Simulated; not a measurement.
# SrMg3: a listed cell, distorted in several ways

A set of self-consistent runs on SrMg3 under moves of single atoms, further strains and shifts, distortions that keep the symmetry, other functionals, to map its energy surface near the listed cell.

Computed with an electronic-structure code (DFT PBEsol, scalar-relativistic, plane waves, PAW, unless a step's input says otherwise).

### Step 1. The system as given

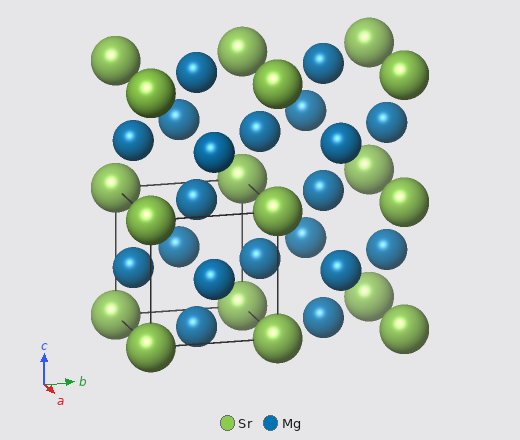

The starting structure, seen slightly off an axis (strontium green, magnesium blue). 1×2×2 cells are drawn. Atoms on the faces are drawn again on the opposite ones.

Structure file:

```cif
data_structure
_symmetry_space_group_name_H-M 'P 1'
_symmetry_Int_Tables_number 1
_cell_length_a 4.9425
_cell_length_b 4.9425
_cell_length_c 4.9425
_cell_angle_alpha 90.000
_cell_angle_beta 90.000
_cell_angle_gamma 90.000
_cell_volume 120.74
loop_
_atom_site_label
_atom_site_type_symbol
_atom_site_fract_x
_atom_site_fract_y
_atom_site_fract_z
_atom_site_occupancy
Sr1 Sr 0.00000 0.00000 0.00000 1
Mg1 Mg 0.50000 0.50000 0.00000 1
Mg2 Mg 0.50000 0.00000 0.50000 1
Mg3 Mg 0.00000 0.50000 0.50000 1
```

The structure comes from the Materials Project (structure only).

### Step 2. A change within the space group

What differs from the listed cell: strain xx, yy, zz, yz, xz, xy = +1.8, +1.8, +1.8, +0.0, +0.0, +0.0 %.

Contents of input.yaml:

```yaml
crystal:
  lattice:
    - [5.0323316974, 0.0, 0.0]
    - [0.0, 5.0323316974, 0.0]
    - [0.0, 0.0, 5.0323316974]
  atoms:
    - { symbol: Sr, position: [0.0, 0.0, 0.0] }
    - { symbol: Mg, position: [0.5, 0.5, 0.0] }
    - { symbol: Mg, position: [0.5, 0.0, 0.5] }
    - { symbol: Mg, position: [0.0, 0.5, 0.5] }
basis:
  ecutwfc: 420
kpoints:
  mp_grid: { grid: [8, 8, 8] }
hamiltonian:
  xc: pbesol
scf:
  occupations: { method: gaussian, width: 0.1 }
output:
  forces: true
  stress: true
  eigenvalues: true
  populations: true
```

Started as:

```sh
dft run input.yaml --threads 1 --pin off --max-ram 1331MiB --backend cpu --events-out ev --progress --plain --runs-dir out
```

The log of the run (excerpt; [...] marks lines left out):

```text
Warning: RAYON_NUM_THREADS=1 ignored (pool sized by the plan → 1); use --threads N
[...]
Pseudopotentials: kind: paw
Pseudopotential: Sr, paw, valence charge 10, recommended cutoff 420 eV (normal), Sr.paw
Pseudopotential: Mg, paw, valence charge 10, recommended cutoff 420 eV (normal), Mg.paw
Functional definition: PBEsol
[...]
Crystal: 4 atoms, lattice volume = 127.441 Å³
Basis set: ecut = 420 eV, 2517 PW (Γ), exchange–correlation on 72×72×72 points (8 copies of the dense FFT grid, shifted against one another)
Bands: 24, of which v1, the nominal top of the filled ones, is band 20 counted from 1 (19 counted from 0)
Symmetry: 48 space group operations
Space group: Pm-3m (ITA 221), of the structure as read, at distance tolerance 5.0e-5 Å
k-points: 35 of 512
[...]
SCF iter   1: F=—  HF=-9228.223196 eV  |F-HF|=—  |Δ(HF+E_count)|=         —  Δρ=1.53e-3  dr2=1.86e-3  ethr=1.77e-3  ⟨swp⟩=6.8  Hψ=4445  notcnv=0
[...]
SCF iter   6: F=-9228.222564 eV  HF=-9228.222564 eV  |F-HF|=1.02e-8  |Δ(HF+E_count)|=   1.15e-7  Δρ=4.82e-6  dr2=3.03e-8  ethr=2.50e-10  ⟨swp⟩=5.2  Hψ=3993  notcnv=0
[...]
SCF converged after 6 iterations
Free energy (F): -9228.222564 eV
[...]
E sigma→0 (E₀):  -9228.212955 eV
Entropy (-TS):   -0.019218 eV (-4.805 meV/atom)
Fermi energy:    4.841002 eV
[...]
--- Forces (eV/Å), atoms counted from 1 ---
  atom   1  Sr    -0.00000000    -0.00000000    -0.00000000
  atom   2  Mg     0.00000000     0.00000000     0.00000000
  atom   3  Mg     0.00000000    -0.00000000    -0.00000000
  atom   4  Mg     0.00000000    -0.00000000     0.00000000
[...]
--- Stress (GPa, compression-positive) ---
       -1.829921       0.000000      -0.000000
       -0.000000      -1.829921      -0.000000
       -0.000000       0.000000      -1.829921
  P = ⅓ Tr σ = -1.8299 GPa (-18.299 kbar)
--- Band table (eV; the first three rows and the last of 35) ---
  k-point 0: bands = ["-70.9695", "-70.9690", "-70.9690", "-37.9146", "-37.9146", "-37.9146", "-37.9122", "-37.9122", "-37.9122", "-37.9080", "-37.9080", "-37.9080", "-30.7819", "-12.8355", "-12.8355", "-12.8355", "-0.5439", "4.3058", "4.3058", "5.2541", "5.2541", "5.2541", "7.0774", "7.6555"]
[...]
--- Löwdin populations: 4 sites ---
  site symbol       q [e]
     0     Sr      9.2481
     1     Mg      9.5854
     2     Mg      9.5854
     3     Mg      9.5854
  spilling = 0.049890 (of n_electrons = 40.000000)
```

Wall time 6 s (1 thread of an Arm CPU, shared host); peak memory 0.36 GiB.

Site by site:

```csv
atom,Löwdin electrons
Sr1,9.25
Mg2,9.59
Mg3,9.59
Mg4,9.59
```

The Löwdin counts miss 2.00 of the 40 electrons, which the atomic orbitals do not span, so they are no charges.

### Step 3. A change within the space group

Against the listed cell: strain xx, yy, zz, yz, xz, xy = +1.7, +1.7, +1.7, +0.0, +0.0, +0.0 %.

input.yaml, as its differences from that of step 2:

```diff
@@ -2,5 +2,5 @@
   lattice:
-    - [5.0323316974, 0.0, 0.0]
-    - [0.0, 5.0323316974, 0.0]
-    - [0.0, 0.0, 5.0323316974]
+    - [5.0273397462, 0.0, 0.0]
+    - [0.0, 5.0273397462, 0.0]
+    - [0.0, 0.0, 5.0273397462]
   atoms:
@@ -22,2 +22 @@
   eigenvalues: true
-  populations: true
```

Started as:

```sh
dft run input.yaml --threads 1 --pin off --max-ram 1331MiB --backend cpu --events-out ev --progress --plain --runs-dir out
```

The log of the run (excerpt; [...] marks lines left out):

```text
Warning: RAYON_NUM_THREADS=1 ignored (pool sized by the plan → 1); use --threads N
[...]
Pseudopotentials: kind: paw
Pseudopotential: Sr, paw, valence charge 10, recommended cutoff 420 eV (normal), Sr.paw
Pseudopotential: Mg, paw, valence charge 10, recommended cutoff 420 eV (normal), Mg.paw
Functional definition: PBEsol
[...]
Crystal: 4 atoms, lattice volume = 127.062 Å³
Basis set: ecut = 420 eV, 2517 PW (Γ), exchange–correlation on 72×72×72 points (8 copies of the dense FFT grid, shifted against one another)
Bands: 24, of which v1, the nominal top of the filled ones, is band 20 counted from 1 (19 counted from 0)
Symmetry: 48 space group operations
Space group: Pm-3m (ITA 221), of the structure as read, at distance tolerance 5.0e-5 Å
k-points: 35 of 512
[...]
SCF iter   1: F=—  HF=-9228.227523 eV  |F-HF|=—  |Δ(HF+E_count)|=         —  Δρ=1.53e-3  dr2=1.86e-3  ethr=1.77e-3  ⟨swp⟩=6.8  Hψ=4474  notcnv=0
[...]
SCF iter   6: F=-9228.226824 eV  HF=-9228.226824 eV  |F-HF|=6.06e-9  |Δ(HF+E_count)|=   7.57e-8  Δρ=5.04e-6  dr2=2.79e-8  ethr=2.50e-10  ⟨swp⟩=5.3  Hψ=3989  notcnv=0
[...]
SCF converged after 6 iterations
Free energy (F): -9228.226824 eV
[...]
E sigma→0 (E₀):  -9228.217225 eV
Entropy (-TS):   -0.019198 eV (-4.799 meV/atom)
Fermi energy:    4.861976 eV
[...]
--- Forces (eV/Å), atoms counted from 1 ---
  atom   1  Sr    -0.00000000     0.00000000     0.00000000
  atom   2  Mg     0.00000000    -0.00000000     0.00000000
  atom   3  Mg     0.00000000    -0.00000000    -0.00000000
  atom   4  Mg     0.00000000     0.00000000     0.00000000
[...]
--- Stress (GPa, compression-positive) ---
       -1.773825       0.000000       0.000000
        0.000000      -1.773825       0.000000
        0.000000       0.000000      -1.773825
  P = ⅓ Tr σ = -1.7738 GPa (-17.738 kbar)
--- Band table (eV; the first three rows and the last of 35) ---
[... band rows left out ...]
[...]
```

Run time: 5 s. Hardware: 1 thread of an Arm CPU, shared host; peak memory 0.37 GiB.

### Step 4. A change within a subgroup

What differs from the listed cell: strain xx, yy, zz, yz, xz, xy = +4.7, +4.7, +4.7, +2.0, -2.0, +2.0 %.

input.yaml, as its differences from that of step 3:

```diff
@@ -2,5 +2,5 @@
   lattice:
-    - [5.0273397462, 0.0, 0.0]
-    - [0.0, 5.0273397462, 0.0]
-    - [0.0, 0.0, 5.0273397462]
+    - [5.1754672504, 0.09885052, -0.09885052]
+    - [0.09885052, 5.1754672504, 0.09885052]
+    - [-0.09885052, 0.09885052, 5.1754672504]
   atoms:
@@ -13,3 +13,3 @@
 kpoints:
-  mp_grid: { grid: [8, 8, 8] }
+  mp_grid: { grid: [9, 9, 9] }
 hamiltonian:
```

Started as:

```sh
dft run input.yaml --threads 1 --pin off --max-ram 1331MiB --backend cpu --events-out ev --progress --plain --runs-dir out
```

The log of the run (excerpt; [...] marks lines left out):

```text
Warning: RAYON_NUM_THREADS=1 ignored (pool sized by the plan → 1); use --threads N
[...]
Pseudopotentials: kind: paw
Pseudopotential: Sr, paw, valence charge 10, recommended cutoff 420 eV (normal), Sr.paw
Pseudopotential: Mg, paw, valence charge 10, recommended cutoff 420 eV (normal), Mg.paw
Functional definition: PBEsol
[...]
Crystal: 4 atoms, lattice volume = 138.474 Å³
Basis set: ecut = 420 eV, 2691 PW (Γ), exchange–correlation on 72×72×72 points (8 copies of the dense FFT grid, shifted against one another)
Bands: 24, of which v1, the nominal top of the filled ones, is band 20 counted from 1 (19 counted from 0)
Symmetry: 12 space group operations
Space group: R-3m (ITA 166), of the structure as read, at distance tolerance 5.2e-5 Å
k-points: 85 of 729
[...]
SCF iter   1: F=—  HF=-9228.027856 eV  |F-HF|=—  |Δ(HF+E_count)|=         —  Δρ=1.44e-3  dr2=1.83e-3  ethr=1.77e-3  ⟨swp⟩=6.7  Hψ=11057  notcnv=0
[...]
SCF iter   6: F=-9228.027952 eV  HF=-9228.027952 eV  |F-HF|=8.40e-9  |Δ(HF+E_count)|=   2.79e-7  Δρ=5.82e-6  dr2=3.72e-8  ethr=2.50e-10  ⟨swp⟩=5.0  Hψ=10620  notcnv=0
[...]
SCF converged after 6 iterations
Free energy (F): -9228.027952 eV
[...]
E sigma→0 (E₀):  -9228.021217 eV
Entropy (-TS):   -0.013470 eV (-3.368 meV/atom)
Fermi energy:    4.262200 eV
[...]
--- Forces (eV/Å), atoms counted from 1 ---
  atom   1  Sr     0.00000000     0.00000000     0.00000000
  atom   2  Mg    -0.00000000    -0.00000000     0.00000000
  atom   3  Mg    -0.00000000     0.00000000     0.00000000
  atom   4  Mg    -0.00000000     0.00000000    -0.00000000
[...]
--- Stress (GPa, compression-positive) ---
       -3.065295      -0.520909       0.520909
       -0.520909      -3.065295      -0.520909
        0.520909      -0.520909      -3.065295
  P = ⅓ Tr σ = -3.0653 GPa (-30.653 kbar)
--- Band table (eV; the first three rows and the last of 85) ---
[... band rows left out ...]
[...]
```

It took 12 s on 1 thread of an Arm CPU, shared host; peak memory 0.47 GiB.

### Step 5. Changed: lower_state_search off, eigensolver.kind davidson, scf.algorithm direct_min

input.yaml, as its differences from that of step 4:

```diff
@@ -18,5 +18,8 @@
   occupations: { method: gaussian, width: 0.1 }
+  lower_state_search: "off"
+  eigensolver: { kind: davidson }
+  algorithm: direct_min
 output:
   forces: true
+  eigenvalues: true
   stress: true
-  eigenvalues: true
```

Started as:

```sh
dft run input.yaml --threads 1 --pin off --max-ram 1331MiB --backend cpu --events-out ev --progress --plain --runs-dir out
```

The log of the run (excerpt; [...] marks lines left out):

```text
Warning: RAYON_NUM_THREADS=1 ignored (pool sized by the plan → 1); use --threads N
[...]
Pseudopotentials: kind: paw
Pseudopotential: Sr, paw, valence charge 10, recommended cutoff 420 eV (normal), Sr.paw
Pseudopotential: Mg, paw, valence charge 10, recommended cutoff 420 eV (normal), Mg.paw
Functional definition: PBEsol
[...]
Crystal: 4 atoms, lattice volume = 138.474 Å³
Basis set: ecut = 420 eV, 2691 PW (Γ), exchange–correlation on 72×72×72 points (8 copies of the dense FFT grid, shifted against one another)
Bands: 24, of which v1, the nominal top of the filled ones, is band 20 counted from 1 (19 counted from 0)
Symmetry: 12 space group operations
Space group: R-3m (ITA 166), of the structure as read, at distance tolerance 5.2e-5 Å
k-points: 85 of 729
[...]
SCF iter   1: F=—  HF=-9228.028070 eV  |F-HF|=—  |Δ(HF+E_count)|=         —  Δρ=1.45e-3  dr2=1.69e-3  ethr=1.77e-3  ⟨swp⟩=13.9  Hψ=10710  notcnv=2
[...]
SCF converged after 4 iterations
Stability not checked: this state was not tested for a lower state beside it, because a direct minimisation reached the state, and no test of it is asked (direct_minimisation; see scf.lower_state_search)
Free energy (F): -9228.027952 eV
[...]
E sigma→0 (E₀):  -9228.021217 eV
Entropy (-TS):   -0.013470 eV (-3.368 meV/atom)
Fermi energy:    4.262203 eV
[...]
--- Forces (eV/Å), atoms counted from 1 ---
  atom   1  Sr     0.00000000     0.00000000     0.00000000
  atom   2  Mg    -0.00000000     0.00000000     0.00000000
  atom   3  Mg    -0.00000000    -0.00000000     0.00000000
  atom   4  Mg     0.00000000     0.00000000    -0.00000000
[...]
--- Stress (GPa, compression-positive) ---
       -3.065315      -0.520911       0.520911
       -0.520911      -3.065315      -0.520911
        0.520911      -0.520911      -3.065315
  P = ⅓ Tr σ = -3.0653 GPa (-30.653 kbar)
--- Band table (eV; the first three rows and the last of 85) ---
[... band rows left out ...]
[...]
```

Run time: 37 s. Hardware: 1 thread of an Arm CPU, shared host; peak memory 0.73 GiB.

```csv
run,ending,energy change,pressure (GPa),gap (eV),force (eV/Å),cycles,time
step 4,converged,0,-3.1,0.00,0.00,6,12 s
variant,converged,0.0 meV/atom,-3.1,0.00,0.00,4,37 s
```

The changed input (search for lower states and solver) leaves the energy the same to the digits printed. Cost: 4 SCF cycles against 6, 37 s against 12 s.

### Step 6. Another functional, on a distorted cell: r2SCAN

What differs from the listed cell: strain xx, yy, zz, yz, xz, xy = +3.1, +3.1, +3.1, +0.0, +0.0, +0.0 %.

Contents of input.yaml:

```yaml
crystal:
  lattice:
    - [5.0935201693, 0.0, 0.0]
    - [0.0, 5.0935201693, 0.0]
    - [0.0, 0.0, 5.0935201693]
  atoms:
    - { symbol: Sr, position: [0.0, 0.0, 0.0] }
    - { symbol: Mg, position: [0.5, 0.5, 0.0] }
    - { symbol: Mg, position: [0.5, 0.0, 0.5] }
    - { symbol: Mg, position: [0.0, 0.5, 0.5] }
basis:
  ecutwfc: 500
kpoints:
  mp_grid: { grid: [8, 8, 8] }
hamiltonian:
  xc: r2scan
scf:
  occupations: { method: gaussian, width: 0.1 }
output:
  forces: true
  stress: true
  eigenvalues: true
  populations: true
```

Started as:

```sh
dft run input.yaml --threads 1 --pin off --max-ram 1331MiB --backend cpu --events-out ev --progress --plain --runs-dir out
```

The log of the run (excerpt; [...] marks lines left out):

```text
Warning: RAYON_NUM_THREADS=1 ignored (pool sized by the plan → 1); use --threads N
[...]
Pseudopotentials: kind: paw
Pseudopotential: Sr, paw, valence charge 10, recommended cutoff 500 eV (meta_gga), Sr.paw
Pseudopotential: Mg, paw, valence charge 10, recommended cutoff 500 eV (meta_gga), Mg.paw
Functional definition: r2SCAN
[...]
Crystal: 4 atoms, lattice volume = 132.146 Å³
Basis set: ecut = 500 eV, 3407 PW (Γ), exchange–correlation on 160×160×160 points (64 copies of the dense FFT grid, shifted against one another)
Bands: 24, of which v1, the nominal top of the filled ones, is band 20 counted from 1 (19 counted from 0)
Symmetry: 48 space group operations
Space group: Pm-3m (ITA 221), of the structure as read, at distance tolerance 5.1e-5 Å
k-points: 35 of 512
[...]
SCF converged after 8 iterations
Free energy (F): -9334.044624 eV
[...]
E sigma→0 (E₀):  -9334.036326 eV
Entropy (-TS):   -0.016596 eV (-4.149 meV/atom)
Fermi energy:    4.656917 eV
[...]
--- Forces (eV/Å), atoms counted from 1 ---
  atom   1  Sr    -0.00000000     0.00000000     0.00000000
  atom   2  Mg     0.00000000    -0.00000000    -0.00000000
  atom   3  Mg    -0.00000000    -0.00000000    -0.00000000
  atom   4  Mg     0.00000000     0.00000000    -0.00000000
[...]
--- Stress (GPa, compression-positive) ---
       -1.983749       0.000000      -0.000000
        0.000000      -1.983749       0.000000
       -0.000000       0.000000      -1.983749
  P = ⅓ Tr σ = -1.9837 GPa (-19.837 kbar)
--- Band table (eV; the first three rows and the last of 35) ---
[... band rows left out ...]
[...]
--- Löwdin populations: 4 sites ---
  site symbol       q [e]
     0     Sr      9.2058
     1     Mg      9.5553
     2     Mg      9.5553
     3     Mg      9.5553
  spilling = 0.053206 (of n_electrons = 40.000000)
```

Run time: 18 s. Hardware: 1 thread of an Arm CPU, shared host; peak memory 0.67 GiB.

By site:

```csv
atom,Löwdin electrons
Sr1,9.21
Mg2,9.56
Mg3,9.56
Mg4,9.56
```

The Löwdin counts miss 2.13 of the 40 electrons, which the atomic orbitals do not span, so they are no charges.

### Step 7. Variant: mixing.algorithm broyden, mixing.beta 0.9, ecutwfc left out

input.yaml, as its differences from that of step 6:

```diff
@@ -10,4 +10,2 @@
     - { symbol: Mg, position: [0.0, 0.5, 0.5] }
-basis:
-  ecutwfc: 500
 kpoints:
@@ -18,6 +16,6 @@
   occupations: { method: gaussian, width: 0.1 }
+  mixing: { algorithm: broyden, beta: 0.9 }
 output:
   forces: true
+  eigenvalues: true
   stress: true
-  eigenvalues: true
-  populations: true
```

Started as:

```sh
dft run input.yaml --threads 1 --pin off --max-ram 1331MiB --backend cpu --events-out ev --progress --plain --runs-dir out
```

The log of the run (excerpt; [...] marks lines left out):

```text
Warning: RAYON_NUM_THREADS=1 ignored (pool sized by the plan → 1); use --threads N
[...]
Pseudopotentials: kind: paw
Pseudopotential: Sr, paw, valence charge 10, recommended cutoff 500 eV (meta_gga), Sr.paw
Pseudopotential: Mg, paw, valence charge 10, recommended cutoff 500 eV (meta_gga), Mg.paw
Functional definition: r2SCAN
[...]
Crystal: 4 atoms, lattice volume = 132.146 Å³
Basis set: ecut = 500 eV, 3407 PW (Γ), exchange–correlation on 160×160×160 points (64 copies of the dense FFT grid, shifted against one another)
Bands: 24, of which v1, the nominal top of the filled ones, is band 20 counted from 1 (19 counted from 0)
Symmetry: 48 space group operations
Space group: Pm-3m (ITA 221), of the structure as read, at distance tolerance 5.1e-5 Å
k-points: 35 of 512
[...]
SCF converged after 7 iterations
Stability not checked: this state was not tested for a lower state beside it, because the mixer in use, unlike msr1, does not test its closes by its own steps (another_mixer; see scf.mixing.algorithm and scf.lower_state_search)
Free energy (F): -9334.044623 eV
[...]
E sigma→0 (E₀):  -9334.036325 eV
Entropy (-TS):   -0.016598 eV (-4.149 meV/atom)
Fermi energy:    4.656905 eV
[...]
--- Forces (eV/Å), atoms counted from 1 ---
  atom   1  Sr     0.00000000     0.00000000     0.00000000
  atom   2  Mg     0.00000000    -0.00000000     0.00000000
  atom   3  Mg     0.00000000    -0.00000000    -0.00000000
  atom   4  Mg     0.00000000    -0.00000000    -0.00000000
[...]
--- Stress (GPa, compression-positive) ---
       -1.983777       0.000000      -0.000000
        0.000000      -1.983777       0.000000
        0.000000       0.000000      -1.983777
  P = ⅓ Tr σ = -1.9838 GPa (-19.838 kbar)
--- Band table (eV; the first three rows and the last of 35) ---
[... band rows left out ...]
[...]
```

Wall time 15 s (1 thread of an Arm CPU, shared host); peak memory 0.67 GiB.

```csv
run,ending,energy change,pressure (GPa),gap (eV),force (eV/Å),cycles,time
step 6,converged,0,-2.0,0.00,0.00,8,18 s
variant,converged,0.0 meV/atom,-2.0,0.00,0.00,7,15 s
```

Same state: the changed mixing leaves the energy within 0.5 meV/atom. Cost: 7 SCF cycles against 8.

### Step 8. A single atom displaced

The change: atom 2 (Mg) moved by 0.38 Å.

Contents of input.yaml:

```yaml
crystal:
  lattice:
    - [4.942526, 0.0, 0.0]
    - [0.0, 4.942526, 0.0]
    - [0.0, 0.0, 4.942526]
  atoms:
    - { symbol: Sr, position: [0.0, 0.0, 0.0] }
    - { symbol: Mg, position: [0.575872135, 0.5, 0.0] }
    - { symbol: Mg, position: [0.5, 0.0, 0.5] }
    - { symbol: Mg, position: [0.0, 0.5, 0.5] }
basis:
  ecutwfc: 420
kpoints:
  mp_grid: { grid: [8, 8, 8] }
hamiltonian:
  xc: pbesol
scf:
  occupations: { method: gaussian, width: 0.1 }
output:
  forces: true
  stress: true
  eigenvalues: true
```

Started as:

```sh
dft run input.yaml --threads 1 --pin off --max-ram 1331MiB --backend cpu --events-out ev --progress --plain --runs-dir out
```

The log of the run (excerpt; [...] marks lines left out):

```text
Warning: RAYON_NUM_THREADS=1 ignored (pool sized by the plan → 1); use --threads N
[...]
Pseudopotentials: kind: paw
Pseudopotential: Sr, paw, valence charge 10, recommended cutoff 420 eV (normal), Sr.paw
Pseudopotential: Mg, paw, valence charge 10, recommended cutoff 420 eV (normal), Mg.paw
Functional definition: PBEsol
[...]
Crystal: 4 atoms, lattice volume = 120.739 Å³
Basis set: ecut = 420 eV, 2373 PW (Γ), exchange–correlation on 72×72×72 points (8 copies of the dense FFT grid, shifted against one another)
Bands: 24, of which v1, the nominal top of the filled ones, is band 20 counted from 1 (19 counted from 0)
Symmetry: 4 space group operations
Space group: Pmm2 (ITA 25), of the structure as read, at distance tolerance 4.9e-5 Å
k-points: 125 of 512 (time reversal used)
[...]
SCF iter   1: F=—  HF=-9228.127938 eV  |F-HF|=—  |Δ(HF+E_count)|=         —  Δρ=1.66e-3  dr2=2.71e-3  ethr=1.77e-3  ⟨swp⟩=6.7  Hψ=15482  notcnv=0
[...]
SCF iter   6: F=-9228.126440 eV  HF=-9228.126440 eV  |F-HF|=1.19e-8  |Δ(HF+E_count)|=   3.66e-8  Δρ=4.44e-6  dr2=3.85e-8  ethr=2.50e-10  ⟨swp⟩=5.1  Hψ=14799  notcnv=0
[...]
SCF converged after 6 iterations
Free energy (F): -9228.126440 eV
[...]
E sigma→0 (E₀):  -9228.117458 eV
Entropy (-TS):   -0.017963 eV (-4.491 meV/atom)
Fermi energy:    5.216762 eV
[...]
--- Forces (eV/Å), atoms counted from 1 ---
  atom   1  Sr     0.63892482     0.00000000     0.00000000
  atom   2  Mg    -0.81116422     0.00000000     0.00000000
  atom   3  Mg     0.07845611     0.00000000     0.00000000
  atom   4  Mg     0.09381304     0.00000000     0.00000000
[...]
--- Stress (GPa, compression-positive) ---
       -0.251621       0.000000       0.000000
        0.000000      -0.010248       0.000000
        0.000000       0.000000      -0.389989
  P = ⅓ Tr σ = -0.2173 GPa (-2.173 kbar)
--- Band table (eV; the first three rows and the last of 125) ---
[... band rows left out ...]
[...]
```

Run time: 28 s. Hardware: 1 thread of an Arm CPU, shared host; peak memory 0.5 GiB.

### Step 9. Summary of results

| step | case | energy (meV/atom) | pressure (GPa) | largest force (eV/Å) | gap on the mesh (eV) |
| --- | --- | --- | --- | --- | --- |
| 2 | a change within the space group | +0.0 | -1.8 | 0.00 | 0.00 |
| 3 | a change within the space group | -1.1 | -1.8 | 0.00 | 0.00 |
| 4 | a change within a subgroup | +47.9* | -3.1 | 0.00 | 0.00 |
| 6 | another functional, on a distorted cell: r2SCAN | n/a | -2.0 | 0.00 | 0.00 |
| 8 | a single atom displaced | +23.9 | -0.2 | 0.81 | 0.00 |

Energies are counted from step 2, with the smearing taken to zero; a star marks another k mesh, which can shift energies by itself, so starred rows don't rank against the others. Other atoms or functionals have another zero of energy (n/a). A gap of 0.00 means none on the mesh at this level.

What this shows: Among the distorted cells of the listed formula and level the largest force, 0.81 eV/Å, acts on Mg2 in step 8. The pressure is -0.2 GPa in the smallest cell and -3.1 GPa in the largest; between them shape and moved atoms count too. The distorted cells of the listed formula and level show no gap on the mesh.
